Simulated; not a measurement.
**Run report: C$_{2}$H$_{5}$Si (charge +1), single-point calculation**

System: C$_{2}$H$_{5}$Si, charge +1.
Method: RHF-CCSD(T), frozen core/def2-TZVPP.

The geometry comes from this level: PBE0-D4/def2-TZVP.

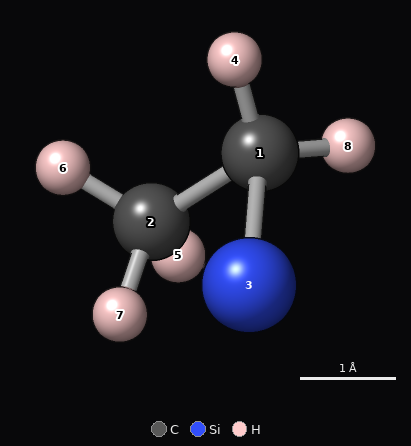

*The structure (ball-and-stick view, seen at a tilt; atoms are numbered from 1 in the order of the input).*

Bond lengths as drawn: C–C 1.54 Å, C–H 1.09 to 1.15 Å and C–Si 1.82 Å.

Input
```yaml
crystal:
  periodic: [false, false, false]
  atoms:
    - {symbol: C, position_ang: [-0.396526, -0.360227, 0.256051]}
    - {symbol: C, position_ang: [0.947964, 0.373918, 0.118730]}
    - {symbol: Si, position_ang: [0.286311, -1.473389, -1.013607]}
    - {symbol: H, position_ang: [-1.266829, 0.229593, -0.039011]}
    - {symbol: H, position_ang: [1.552630, 0.336939, 1.023747]}
    - {symbol: H, position_ang: [0.847989, 1.384852, -0.273795]}
    - {symbol: H, position_ang: [1.659134, -0.103386, -0.652975]}
    - {symbol: H, position_ang: [-0.573050, -0.801982, 1.238931]}
basis:
  gaussian: {orbitals: def2-TZVPP}
total_charge: 1
correlation: {method: ccsd_t}
```

Hardware: 2 threads of Arm Neoverse V1, 95 GiB of memory available, shared host.

Launch command:
```bash
dft run in.yaml --threads 2 --pin off --events-out ev --progress --plain --max-ram 4352MiB
```

The program's output
```
Functional definition: HF
  name "HF"
  cite "Fock, Z. Phys. 61, 126 (1930) doi:10.1007/BF01340294"
  parent pbe
  exchange = exact_x
  correlation = 0
1003 factors; integrals over basis functions are off by at most 9.5e-4 eV
mean field evaluation 1: about -9987.6256 eV, gradient 5.2e1 eV
mean field evaluation 2: about -9987.6302 eV, gradient 5.2e1 eV
mean field evaluation 4: about -9994.5712 eV, gradient 3.5e0 eV
mean field evaluation 8: about -9994.6439 eV, gradient 2.2e-1 eV
mean field evaluation 16: about -9987.6248 eV, gradient 5.2e1 eV
mean field -9994.64447395 eV, -367.2964098042 hartree, gradient 2.3e-6 eV, S^2 0.000000; 0 other end points of the search recorded, 0 dependent functions left out; unrestricted orbitals would lower it
7 core orbitals not correlated: weight in the atoms' cores, before any rotation towards them, 1.000 or more for the frozen orbitals, at most 0.000 for the correlated occupied ones
reference -9994.64447395 eV, -367.2964098042 hartree; 8, 8 occupied and 159, 159 virtual orbitals, 1003 factors
second order -11.67625051 eV of doubles, -0.00000000 eV of singles
cycle   1  -12.28271195 eV  change   -6.1e-1 eV  update   8.1e-2
cycle   2  -12.64892224 eV  change   -3.7e-1 eV  update   2.8e-2
cycle   3  -12.70440356 eV  change   -5.5e-2 eV  update   1.2e-2
cycle   4  -12.69802369 eV  change    6.4e-3 eV  update   3.5e-3
cycle   5  -12.69780714 eV  change    2.2e-4 eV  update   1.5e-3
cycle   6  -12.69781965 eV  change   -1.3e-5 eV  update   6.5e-4
cycle   7  -12.69768063 eV  change    1.4e-4 eV  update   2.6e-4
cycle   8  -12.69777084 eV  change   -9.0e-5 eV  update   1.0e-4
cycle   9  -12.69777879 eV  change   -8.0e-6 eV  update   3.2e-5
cycle  10  -12.69776225 eV  change    1.7e-5 eV  update   1.3e-5
```

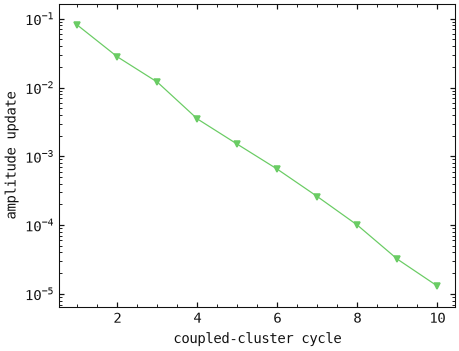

*Convergence of the coupled-cluster equations: amplitude update against the coupled-cluster cycle.*

The residual falls at every step.

```
perturbative correction -0.52560202 eV, -0.0193155178 hartree
Total energy: -10007.86783821 eV, -367.7823594779 hartree
```

Summary

- outcome: converged
- total energy: −10007.8678 eV
- mean-field energy: −9994.6445 eV
- CCSD correlation: −12.6978 eV
- (T) correction: −0.5256 eV
- T1 diagnostic: 0.013
- SCF solution under orbital rotations: stable within restricted orbitals
- wall time: 23 s (CPU time 45 s)
- peak memory: 1.5 GiB
